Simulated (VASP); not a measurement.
# Atoms in PbBiIO₂

PbBiIO₂ in the tetragonal space group I4mm, with a = 3.976 Å and c = 13.357 Å. Cell and atoms were relaxed with LDA in VASP.

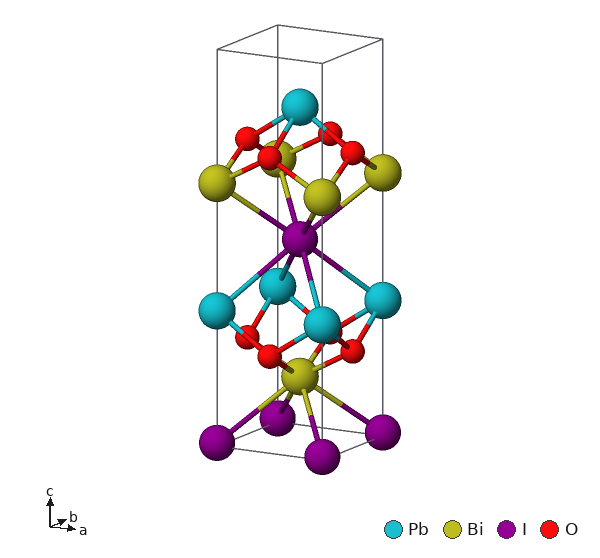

The picture shows more atoms than one cell owns: a corner is shared by eight cells, an edge by four and a face by two. That gives:

| element | place | drawn | share of each | atoms |
| --- | --- | --- | --- | --- |
| Pb | on an edge | 4 | 1/4 | 1 |
| Pb | inside | 1 | 1 | 1 |
| Bi | on an edge | 4 | 1/4 | 1 |
| Bi | inside | 1 | 1 | 1 |
| I | on an edge | 4 | 1/4 | 1 |
| I | inside | 1 | 1 | 1 |
| O | on a face | 8 | 1/2 | 4 |

So the cell holds 2 Pb, 2 Bi, 2 I and 4 O, which is two formula units of PbBiIO₂.

Its volume is 211.10 Å³ and the atoms in it weigh 1150.17 u, so the density is 1150.17 × 1.6605 / 211.10 = 9.05 g/cm³.

The structure is taken as given: this run doesn't tell whether it is the form that the compound takes at room conditions.

The run (VASP, cell relaxation, LDA, BiPbIO2, 5 atoms, k-mesh 6×6×6, cutoff 520 eV) took 22 s on 16 MPI ranks of AMD EPYC 7R43 (Zen 3), shared host.
